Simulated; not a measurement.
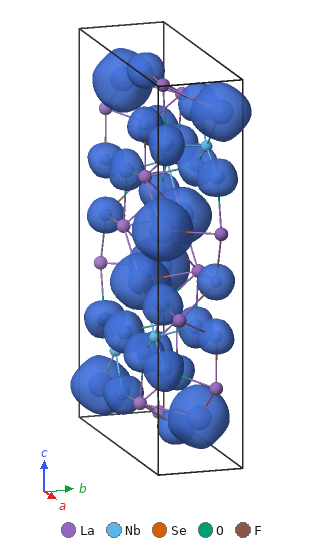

The picture shows: La3NbSe2O4F2. Isosurface of the ELF at 0.65 (blue), seen slightly off an axis. Only the valence region is drawn (cores and ρ < 0.01 e/Å³ removed). Sticks mark near contacts.

Space group Pnma; a structure from a database of computed crystals, not necessarily the ambient phase.

All numbers below come from DFT LDA, scalar-relativistic, plane waves, PAW.

Core electrons are frozen (PAW), and the valence fields are smoothed inside the atomic spheres.

### Describe the localisation domains.

At this value the surface marks out eight regions wrapped around F (the valence shell of each), 16 regions wrapped around O (the valence shell of each) and eight regions wrapped around Se (the valence shell of each), counted in one cell of 48 atoms. Regions shared between cells count once. Along the contacts the grid gives the following. Nb–O (1.81 Å): the ELF peaks at about 0.80 in the valence shell of O, 0.5 Å from its nucleus, and drops to about 0.30 between the two atoms. La–F (2.37 Å): the ELF is about 0.25 at the midpoint and 0.15 at its lowest between the atoms; an ionic contact with no shared pair.

Run time: the LDA single point behind this (48 atoms in its input) took 16 min (wall time) on 8 threads of Intel Xeon at 2.5 GHz (Skylake/Cascade Lake), with a peak memory of 17 GiB. Command: `dft run input.yaml --threads 8 --pin off --max-ram 22528MiB --backend cpu --events-out ev --progress --plain --runs-dir out`. The host was shared with other jobs. The program was a development build.
